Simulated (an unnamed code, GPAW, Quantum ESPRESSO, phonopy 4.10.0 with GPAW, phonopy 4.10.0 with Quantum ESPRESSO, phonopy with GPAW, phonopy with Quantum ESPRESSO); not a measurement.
## WC (Qusongite): what a setting does to phonons from forces

Wanted: convergence of finite-displacement phonons of WC (Qusongite).

Main program and level: Quantum ESPRESSO 7.5; DFT LDA, scalar-relativistic, plane waves, JTH PAW pseudopotentials (first level).

## 1. Set-up

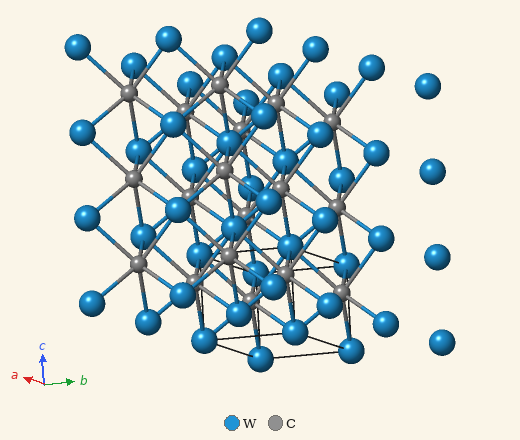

The cell as given, from a free direction (tungsten blue, carbon grey). 3×2×3 cells are drawn. Bonds to atoms that aren't drawn are left out. Some periodic images of atoms are drawn too.

## 2. A first look

A cheap run with smearing and empty bands tells whether the crystal has a gap, which sets the smearing width and the k meshes later on.

This step: DFT LDA, scalar-relativistic, plane waves, PAW; PAW set soft_1 (unnamed code).

Contents of input.yaml:

```yaml
crystal:
  lattice:
    - [2.9065, 0.0, 0.0]
    - [-1.45325, 2.5171028361, 0.0]
    - [0.0, 0.0, 2.8366]
  atoms:
    - { symbol: W, position: [0.0, 0.0, 0.0] }
    - { symbol: C, position: [0.6666666667, 0.3333333333, 0.5] }
kpoints:
  mp_grid: { grid: [9, 9, 6] }
hamiltonian:
  xc: lda
  pseudopotentials: { kind: paw, paw: { folder: soft_1 }, xc_functional: pbe }
scf:
  occupations: { method: gaussian, width: 0.1 }
output:
  forces: true
  stress: true
  eigenvalues: true
```

On the command line:

```sh
$ dft run input.yaml --threads 4 --pin off --max-ram 9216MiB --backend cpu --events-out ev --progress --plain --runs-dir out
```

Numbers of over 12 decimals in the logs are rounded to 6 here.

Log:

```text
Engine: dft, x86_64-unknown-linux-gnu
Pseudopotentials: kind: paw
Pseudopotential: W, paw, valence charge 14, recommended cutoff 420 eV (normal), soft_1/W.paw
Pseudopotential: C, paw, valence charge 4, recommended cutoff 420 eV (normal), soft_1/C.paw
Functional definition: SPW92
  exchange = slater_x
  correlation = pw_c
Crystal: 2 atoms, lattice volume = 20.752 Å³
Basis set: ecut = 420 eV, 405 PW (Γ)
Bands: 13, of which v1, the nominal top of the filled ones, is band 9 counted from 1 (8 counted from 0)
Symmetry: 12 space group operations
Space group: P-6m2 (ITA 187), of the structure as read, at distance tolerance 2.7e-5 Å
k-points: 48 of 486 (time reversal used)
Non-local potential: W, projectors of the file, l = 0: 3, l = 1: 2, l = 2: 2, l = 3: 1
Non-local potential: C, projectors of the file, l = 0: 2, l = 1: 2, l = 2: 1
[...]
E_ewald      = -1796.259643
  E_core_change = 0.346082  (= ΣΔE_core)
  E_smearing   = -0.003791  (= −TS)
  E_closure    = 0.000000  (closes the sum)
  Σ components = -10374.158129   (vs F -10374.158129, Δ=0.00e0)
--- Forces (eV/Å), atoms counted from 1 ---
  atom   1  W     -0.00000000     0.00000000     0.00000000
  atom   2  C      0.00000000    -0.00000000     0.00000000
  max |Σ_I F_I| component: 2.04e-16 eV/Å
--- Stress (GPa, compression-positive) ---
       -8.292638       0.000000      -0.000000
        0.000000      -8.292638      -0.000000
       -0.000000      -0.000000     -12.111783
  P = ⅓ Tr σ = -9.5657 GPa (-95.657 kbar)
--- Band table (eV; the first three rows and the last of 48) ---
  k-point 0: bands = [... 5 lower, 15.7903, 16.7675, 16.7675, 20.2067, 23.2879, 23.2879, 25.6920, 25.6920]
  k-point 1: bands = [... 5 lower, 15.3373, 17.0647, 17.0647, 20.3579, 21.6820, 21.6820, 26.2835, 26.2835]
  k-point 2: bands = [... 5 lower, 13.4125, 17.7447, 17.7447, 19.9848, 19.9848, 22.1592, 25.4156, 25.4156]
  k-point 47: bands = [... 5 lower, 12.8921, 14.7435, 18.5377, 19.4726, 24.4840, 26.5245, 27.6694, 29.1704]
[key lines of the parts left out:]
SCF converged after 7 iterations
Free energy (F): -10374.158129 eV
Fermi energy:    20.130736 eV
```

Elapsed: 3.2 s, on 4 threads of Intel Xeon at 2.50GHz (Skylake/Cascade Lake), shared host; peak memory 0.3 GiB; 3.6 s of CPU time.

Numbers from this step:

* pressure: -9.566 GPa
* volume per atom: 10.38 Å³
* gap on the k-mesh: 0 eV

No gap opens on this mesh, so smearing is kept; the start stands at -9.6 GPa.

## 3. Relaxing the cell, Quantum ESPRESSO LDA

A level has its own equilibrium cell, which is sought here; levels that aren't relaxed below take the first one's cell. Plane waves with JTH PAW potentials: the basis doesn't move with the atoms and converges with the cutoff.

This step: DFT LDA, scalar-relativistic, plane waves, JTH PAW pseudopotentials (Quantum ESPRESSO 7.5).

Contents of relax.py:

```python
import os
import numpy as np
from ase.io import read, write
from ase.calculators.espresso import Espresso, EspressoProfile
from ase.constraints import FixSymmetry
from ase.optimize import BFGS
from ase.filters import FrechetCellFilter

def calculator(label):
    return Espresso(profile=EspressoProfile(command='mpirun -n 4 pw.x -nk 4', pseudo_dir=os.path.abspath('pseudo')), directory=label,
                    pseudopotentials={'W': 'W.upf', 'C': 'C.upf'}, kpts=(18, 18, 14),
                    input_data=dict(ecutwfc=68.0, ecutrho=340.0, occupations='smearing', smearing='fd', degauss=0.00735, conv_thr=1e-10,
                                    mixing_beta=0.7, electron_maxstep=200, tprnfor=True, tstress=True))

atoms = read('POSCAR')
atoms.set_constraint(FixSymmetry(atoms, symprec=1e-3))
atoms.calc = calculator('relax')
opt = BFGS(FrechetCellFilter(atoms), trajectory='relax.traj')
if not opt.run(fmax=0.002, steps=80):
    raise RuntimeError('relaxation not converged')
print('cell', atoms.cell.cellpar().round(4), 'volume per atom', round(atoms.get_volume() / len(atoms), 4))
```

Contents of POSCAR:

```
W  C 
 1.0000000000000000
     2.9064999999999999    0.0000000000000000    0.0000000000000000
    -1.4532499999999999    2.5171028360999999    0.0000000000000000
     0.0000000000000000    0.0000000000000000    2.8365999999999998
 W   C  
   1   1
Direct
  0.0000000000000000  0.0000000000000000  0.0000000000000000
  0.6666666667000000  0.3333333333000000  0.5000000000000000
```

On the command line:

```sh
$ python relax.py
```

Log:

```text
[clock times left out]
Step          Energy          fmax
BFGS:    0   -10331.629396        0.732637
BFGS:    1   -10331.641712        0.307599
BFGS:    2   -10331.644465        0.025414
BFGS:    3   -10331.644476        0.011161
BFGS:    4   -10331.644480        0.003776
BFGS:    5   -10331.644480        0.000772
cell [  2.8843   2.8843   2.812   90.      90.     120.    ] volume per atom 10.13
```

Relaxation path:

| step | energy less that of the first step (eV) | volume (Å³) |
| --- | --- | --- |
| 1 | 0.0000 | 20.75 |
| 2 | -0.0123 | 20.47 |
| 3 | -0.0151 | 20.26 |
| 4 | -0.0151 | 20.26 |
| 5 | -0.0151 | 20.26 |
| 6 | -0.0151 | 20.26 |

| conventional cell, symmetrised | before | after | change |
| --- | --- | --- | --- |
| a (Å) | 2.907 | 2.884 | -0.8 % |
| b (Å) | 2.907 | 2.884 | -0.8 % |
| c (Å) | 2.837 | 2.812 | -0.9 % |
| volume (Å³/atom) | 10.38 | 10.13 | -2.4 % |

Final coordinates:

```
CELL_PARAMETERS angstrom
2.88432 0.00000 0.00000
-1.44216 2.49789 0.00000
0.00000 0.00000 2.81203
ATOMIC_POSITIONS crystal
W 0.00000 0.00000 0.00000
C 0.66667 0.33333 0.50000
```

Numbers from this step:

| Property | Result |
| --- | --- |
| volume per atom | 10.13 Å³ |

The cutoff is raised for this step, since the stress converges more slowly than the forces and a low one would shrink the cell.

## 4. Forces on displaced atoms, Quantum ESPRESSO LDA (own cell)

At the zone centre all cells move alike, so single atoms of the unit cell are moved, by 0.02 Å along the few directions that symmetry leaves unlike. A plane-wave run of another program serves as the yardstick of the series.

Contents of forces.py:

```python
import os
import numpy as np
from ase.io import read, write
from ase.calculators.espresso import Espresso, EspressoProfile
from glob import glob

def calculator(label):
    return Espresso(profile=EspressoProfile(command='mpirun -n 4 pw.x -nk 4', pseudo_dir=os.path.abspath('pseudo')), directory=label,
                    pseudopotentials={'W': 'W.upf', 'C': 'C.upf'}, kpts=(18, 18, 14),
                    input_data=dict(ecutwfc=50.0, ecutrho=250.0, occupations='smearing', smearing='fd', degauss=0.00735, conv_thr=1e-10,
                                    mixing_beta=0.7, electron_maxstep=200, tprnfor=True, tstress=False))

forces = []
for name in sorted(glob('POSCAR-*')):
    atoms = read(name, format='vasp')
    atoms.calc = calculator(name.replace('POSCAR', 'disp'))
    forces.append(atoms.get_forces())
    print(name, 'energy', round(atoms.get_potential_energy(), 6), 'eV  largest force', round(float(abs(forces[-1]).max()), 5), 'eV/A', flush=True)
np.save('forces.npy', np.array(forces))
```

Contents of POSCAR:

```
W  C 
 1.0000000000000000
     2.8843204351873668    0.0000000000000000    0.0000000000000000
    -1.4421602175936834    2.4978947695268472    0.0000000000000000
     0.0000000000000000    0.0000000000000000    2.8120297999999999
 W   C  
   1   1
Direct
  0.0000000000000000  0.0000000000000000  0.0000000000000000
  0.6666666666666666  0.3333333333333333  0.4999999999999999
```

Contents of displace.py:

```python
import phonopy
from phonopy.interface.calculator import read_crystal_structure, write_supercells_with_displacements

cell, info = read_crystal_structure('POSCAR', interface_mode='vasp')
ph = phonopy.Phonopy(cell, supercell_matrix=[1, 1, 1], primitive_matrix='P')
ph.generate_displacements(distance=0.02)
write_supercells_with_displacements('vasp', ph.supercell, ph.supercells_with_displacements)
ph.save('phonopy_disp.yaml')
print(len(ph.supercells_with_displacements), 'displaced supercells of', len(ph.supercell), 'atoms')
```

On the command line:

```sh
$ python displace.py
$ python forces.py
```

Log:

```text
POSCAR-001 energy -10331.631944 eV  largest force 0.23632 eV/A
POSCAR-002 energy -10331.631952 eV  largest force 0.23615 eV/A
```

The largest force component is 0.24 eV/Å. The forces are taken at 50 Ry, well under the cutoff of the relaxation, so they carry a larger basis error.

## 5. Force constants by phonopy, Quantum ESPRESSO LDA (own cell)

Forces over shifts give the constants, symmetry fills in the rest, and the drift of the forces is removed so that the acoustic modes vanish at Γ.

Contents of phonons.py:

```python
import numpy as np
import phonopy

ph = phonopy.load('phonopy_disp.yaml', produce_fc=False, is_nac=False)
f = np.load('forces.npy')
ph.forces = f - f.mean(axis=1, keepdims=True)
ph.produce_force_constants()
ph.symmetrize_force_constants()
ph.run_qpoints([[0, 0, 0]])
print('THz', np.round(ph.qpoints.frequencies[0], 3))
ph.set_irreps([0, 0, 0], degeneracy_tolerance=0.05)
ph.show_irreps()
```

On the command line:

```sh
$ python phonons.py
```

Log:

```text
THz [ 0.     0.     0.    17.987 18.911 18.911]

-------------------------------
  Irreducible representations
-------------------------------
q-point: [0. 0. 0.]
Point group: -6m2
Point group at q-point: -6m2

Original rotation matrices:

     1         2         3         4         5         6
 --------  --------  --------  --------  --------  --------
  1  0  0  -1  1  0   0 -1  0   1  0  0  -1  1  0   0 -1  0
  0  1  0  -1  0  0   1 -1  0   0  1  0  -1  0  0   1 -1  0
  0  0  1   0  0 -1   0  0  1   0  0 -1   0  0  1   0  0 -1

     7         8         9        10        11        12
 --------  --------  --------  --------  --------  --------
  0 -1  0   1  0  0  -1  1  0   0 -1  0   1  0  0  -1  1  0
 -1  0  0   1 -1  0   0  1  0  -1  0  0   1 -1  0   0  1  0
  0  0 -1   0  0  1   0  0 -1   0  0  1   0  0 -1   0  0  1

Transformation matrix:

 1.000 -0.000  0.000
 0.000  1.000  0.000
 0.000  0.000  1.000

Rotation matrices after transformation matrix:

     E        S3        C3        sgh       C3        S3
 --------  --------  --------  --------  --------  --------
  1  0  0  -1  1  0   0 -1  0   1  0  0  -1  1  0   0 -1  0
  0  1  0  -1  0  0   1 -1  0   0  1  0  -1  0  0   1 -1  0
  0  0  1   0  0 -1   0  0  1   0  0 -1   0  0  1   0  0 -1

    C'2       sgv       C'2       sgv       C'2       sgv
 --------  --------  --------  --------  --------  --------
  0 -1  0   1  0  0  -1  1  0   0 -1  0   1  0  0  -1  1  0
 -1  0  0   1 -1  0   0  1  0  -1  0  0   1 -1  0   0  1  0
  0  0 -1   0  0  1   0  0 -1   0  0  1   0  0 -1   0  0  1

Character table:

  1 (  -0.000): Not found. Try adjusting tolerance value in IRREPS.
    ( 3,   0.0) ( 2, 180.0) ( 0,   0.0) ( 1,   0.0) ( 0,   0.0) ( 2, 180.0)
    ( 1, 180.0) ( 1,   0.0) ( 1, 180.0) ( 1,   0.0) ( 1, 180.0) ( 1,   0.0)

  4 (  17.987): A2''
    ( 1,   0.0) ( 1, 180.0) ( 1,   0.0) ( 1, 180.0) ( 1,   0.0) ( 1, 180.0)
    ( 1, 180.0) ( 1,   0.0) ( 1, 180.0) ( 1,   0.0) ( 1, 180.0) ( 1,   0.0)

  5 (  18.911): E'
    ( 2,   0.0) ( 1, 180.0) ( 1, 180.0) ( 2,   0.0) ( 1, 180.0) ( 1, 180.0)
    ( 0,   0.0) ( 0,   0.0) ( 0,   0.0) ( 0,   0.0) ( 0,   0.0) ( 0,   0.0)
```

Worked out from the results:

| Item | Value |
| --- | --- |
| highest optical zone-centre mode (no LO-TO term) | 630.8 cm⁻¹ |
| lowest optical zone-centre mode | 600 cm⁻¹ |

No LO-TO term; unit eigenvectors of the mass-weighted matrix. The modes at Γ (shares of kinetic energy by element, %):

| mode | frequency (cm⁻¹) | W % | C % |
| --- | --- | --- | --- |
| 1 | 0.0 | 94 | 6 |
| 2 | 0.0 | 94 | 6 |
| 3 | 0.0 | 94 | 6 |
| 4 | 600.0 | 6 | 94 |
| 5 | 630.8 | 6 | 94 |
| 6 | 630.8 | 6 | 94 |

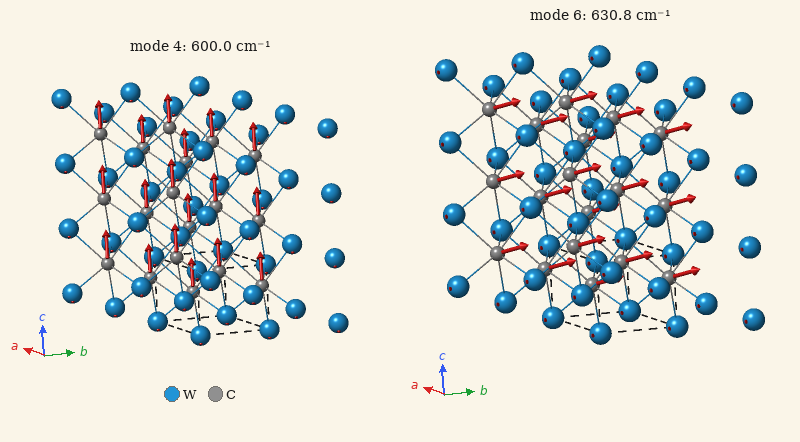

Displacement patterns of modes 4 and 6 at Γ; arrows are exaggerated. Bonds to atoms that aren't drawn are left out. 3×2×3 cells are drawn. Some periodic images of atoms are drawn too.

The lowest optical mode at Γ lies at 600 cm⁻¹.

## 6. Forces on displaced atoms, k mesh 24×24×19

Forces are sums over the zone, so the k mesh is scanned at a fixed cell. Plane waves don't move with the atoms and converge with the cutoff; the PAW setups add fixed atomic parts.

This step: DFT LDA, scalar-relativistic, plane waves, GPAW PAW setups (GPAW 26.7.0).

Contents of forces.py:

```python
import os
import numpy as np
from ase.io import read, write
from gpaw import GPAW, PW, FermiDirac
from glob import glob
from ase.parallel import parprint, world

def calculator(label):
    return GPAW(mode=PW(650), xc='LDA', kpts={'size': (24, 24, 19), 'gamma': True}, occupations=FermiDirac(0.1),
                convergence={'forces': 1e-4, 'density': 1e-7}, maxiter=200, txt=label + '.txt')

forces = []
for name in sorted(glob('POSCAR-*')):
    atoms = read(name, format='vasp')
    atoms.calc = calculator(name.replace('POSCAR', 'disp'))
    forces.append(atoms.get_forces())
    parprint(name, 'energy', round(atoms.get_potential_energy(), 6), 'eV  largest force', round(float(abs(forces[-1]).max()), 5), 'eV/A', flush=True)
if world.rank == 0:
    np.save('forces.npy', np.array(forces))
```

POSCAR is that of step 4.

displace.py is that of step 4.

On the command line:

```sh
$ python displace.py
$ mpirun -n 4 gpaw python forces.py
```

Log:

```text
POSCAR-001 energy -23.491118 eV  largest force 0.23392 eV/A
POSCAR-002 energy -23.491118 eV  largest force 0.23392 eV/A
```

The largest force component is 0.23 eV/Å.

## 7. From forces to phonons, k mesh 24×24×19

phonons.py is that of step 5.

On the command line:

```sh
$ python phonons.py
```

Log:

```text
THz [-0.     0.     0.    17.759 18.817 18.817]

-------------------------------
  Irreducible representations
-------------------------------
q-point: [0. 0. 0.]
Point group: -6m2
Point group at q-point: -6m2

Original rotation matrices:

     1         2         3         4         5         6
 --------  --------  --------  --------  --------  --------
  1  0  0  -1  1  0   0 -1  0   1  0  0  -1  1  0   0 -1  0
  0  1  0  -1  0  0   1 -1  0   0  1  0  -1  0  0   1 -1  0
  0  0  1   0  0 -1   0  0  1   0  0 -1   0  0  1   0  0 -1

     7         8         9        10        11        12
 --------  --------  --------  --------  --------  --------
[...]
Transformation matrix:

 1.000 -0.000  0.000
 0.000  1.000  0.000
 0.000  0.000  1.000

Rotation matrices after transformation matrix:

     E        S3        C3        sgh       C3        S3
 --------  --------  --------  --------  --------  --------
[...]
C'2       sgv       C'2       sgv       C'2       sgv
 --------  --------  --------  --------  --------  --------
[...]
-1  0  0   1 -1  0   0  1  0  -1  0  0   1 -1  0   0  1  0
  0  0 -1   0  0  1   0  0 -1   0  0  1   0  0 -1   0  0  1

Character table:

  1 (  -0.000): Not found. Try adjusting tolerance value in IRREPS.
    ( 3,   0.0) ( 2, 180.0) ( 0,   0.0) ( 1,   0.0) ( 0,   0.0) ( 2, 180.0)
    ( 1, 180.0) ( 1,   0.0) ( 1, 180.0) ( 1,   0.0) ( 1, 180.0) ( 1,   0.0)

  4 (  17.759): A2''
    ( 1,   0.0) ( 1, 180.0) ( 1,   0.0) ( 1, 180.0) ( 1,   0.0) ( 1, 180.0)
    ( 1, 180.0) ( 1,   0.0) ( 1, 180.0) ( 1,   0.0) ( 1, 180.0) ( 1,   0.0)

  5 (  18.817): E'
    ( 2,   0.0) ( 1, 180.0) ( 1, 180.0) ( 2,   0.0) ( 1, 180.0) ( 1, 180.0)
    ( 0,   0.0) ( 0,   0.0) ( 0,   0.0) ( 0,   0.0) ( 0,   0.0) ( 0,   0.0)
```

The highest optical mode goes from 631 cm⁻¹ in the first run to 628 cm⁻¹ in the same cell.

## 8. The two compared: Quantum ESPRESSO LDA JTH PAW 50 (own cell) and GPAW LDA 650, k 24x24x19

Modes are matched by rank at each shared wavevector, so modes of unlike symmetry can be paired where their order differs.

Worked out from the results:

```
root-mean-square difference : 5.08 cm⁻¹
largest difference          : 7.62 cm⁻¹
```

Mode numbers are those of the first run; the acoustic modes at Γ are left out. Frequencies side by side, by row:

| q (reciprocal lattice) | mode | Quantum ESPRESSO LDA JTH PAW 50 (own cell) (cm⁻¹) | GPAW LDA 650, k 24x24x19 (cm⁻¹) |
| --- | --- | --- | --- |
| 0 0 0 | 4 | 600 | 592.4 |
| 0 0 0 | 5 | 630.8 | 627.7 |
| 0 0 0 | 6 | 630.8 | 627.7 |

The largest difference on the solved modes is 7.6 cm⁻¹, 1.2 % of the first level's highest frequency, between 600 and 592 cm⁻¹ as paired by rank.

## 9. Displaced cells, k mesh 6×6×5

Edit forces.py of step 6 so:

```diff
@@ -8,3 +8,3 @@
 def calculator(label):
-    return GPAW(mode=PW(650), xc='LDA', kpts={'size': (24, 24, 19), 'gamma': True}, occupations=FermiDirac(0.1),
+    return GPAW(mode=PW(650), xc='LDA', kpts={'size': (6, 6, 5), 'gamma': True}, occupations=FermiDirac(0.1),
                 convergence={'forces': 1e-4, 'density': 1e-7}, maxiter=200, txt=label + '.txt')
```

POSCAR is that of step 6.

displace.py is that of step 6.

On the command line:

```sh
$ python displace.py
$ mpirun -n 4 gpaw python forces.py
```

Log:

```text
POSCAR-001 energy -23.484699 eV  largest force 0.23899 eV/A
POSCAR-002 energy -23.484699 eV  largest force 0.239 eV/A
```

The largest force component is 0.24 eV/Å.

## 10. Force constants by phonopy, k mesh 6×6×5

phonons.py is that of step 7.

On the command line:

```sh
$ python phonons.py
```

Log:

```text
THz [ 0.     0.     0.    17.225 19.021 19.021]

-------------------------------
  Irreducible representations
-------------------------------
q-point: [0. 0. 0.]
Point group: -6m2
Point group at q-point: -6m2

Original rotation matrices:

     1         2         3         4         5         6
 --------  --------  --------  --------  --------  --------
  1  0  0  -1  1  0   0 -1  0   1  0  0  -1  1  0   0 -1  0
  0  1  0  -1  0  0   1 -1  0   0  1  0  -1  0  0   1 -1  0
  0  0  1   0  0 -1   0  0  1   0  0 -1   0  0  1   0  0 -1

     7         8         9        10        11        12
 --------  --------  --------  --------  --------  --------
[...]
Transformation matrix:

 1.000 -0.000  0.000
 0.000  1.000  0.000
 0.000  0.000  1.000

Rotation matrices after transformation matrix:

     E        S3        C3        sgh       C3        S3
 --------  --------  --------  --------  --------  --------
[...]
C'2       sgv       C'2       sgv       C'2       sgv
 --------  --------  --------  --------  --------  --------
[...]
-1  0  0   1 -1  0   0  1  0  -1  0  0   1 -1  0   0  1  0
  0  0 -1   0  0  1   0  0 -1   0  0  1   0  0 -1   0  0  1

Character table:

  1 (  -0.000): Not found. Try adjusting tolerance value in IRREPS.
    ( 3,   0.0) ( 2, 180.0) ( 0,   0.0) ( 1,   0.0) ( 0,   0.0) ( 2, 180.0)
    ( 1, 180.0) ( 1,   0.0) ( 1, 180.0) ( 1,   0.0) ( 1, 180.0) ( 1,   0.0)

  4 (  17.225): A2''
    ( 1,   0.0) ( 1, 180.0) ( 1,   0.0) ( 1, 180.0) ( 1,   0.0) ( 1, 180.0)
    ( 1, 180.0) ( 1,   0.0) ( 1, 180.0) ( 1,   0.0) ( 1, 180.0) ( 1,   0.0)

  5 (  19.021): E'
    ( 2,   0.0) ( 1, 180.0) ( 1, 180.0) ( 2,   0.0) ( 1, 180.0) ( 1, 180.0)
    ( 0,   0.0) ( 0,   0.0) ( 0,   0.0) ( 0,   0.0) ( 0,   0.0) ( 0,   0.0)
```

The highest optical mode goes from 631 cm⁻¹ in the first run to 634 cm⁻¹ in the same cell.

## 11. Side by side: Quantum ESPRESSO LDA JTH PAW 50 (own cell) and GPAW LDA 650, k 6x6x5

Modes are paired by rank here, not by symmetry.

Numbers from this step:

| Quantity | Value |
| --- | --- |
| root-mean-square difference | 14.98 cm⁻¹ |
| largest difference | 25.43 cm⁻¹ |

Mode numbers are those of the first run; the acoustic modes at Γ are left out. Frequencies side by side, by row:

| q (reciprocal lattice) | mode | Quantum ESPRESSO LDA JTH PAW 50 (own cell) (cm⁻¹) | GPAW LDA 650, k 6x6x5 (cm⁻¹) |
| --- | --- | --- | --- |
| 0 0 0 | 4 | 600 | 574.6 |
| 0 0 0 | 5 | 630.8 | 634.5 |
| 0 0 0 | 6 | 630.8 | 634.5 |

The largest difference on the solved modes is 25.4 cm⁻¹, 4.0 % of the first level's highest frequency, between 600 and 575 cm⁻¹ as paired by rank.

(Part 1 of 2 ends here.)

[Host names and launcher messages were left out of these logs when they were recorded.]

[Logs are printed without paths, hosts, clocks, repeated set-up lines and the standing remarks that a program may print on its own settings, such as how far it seeks lower states.]

[Hosts, paths, dates, database ids (printed as entryN), source tags and the programs' standing remarks are cut or masked in the printed files.]
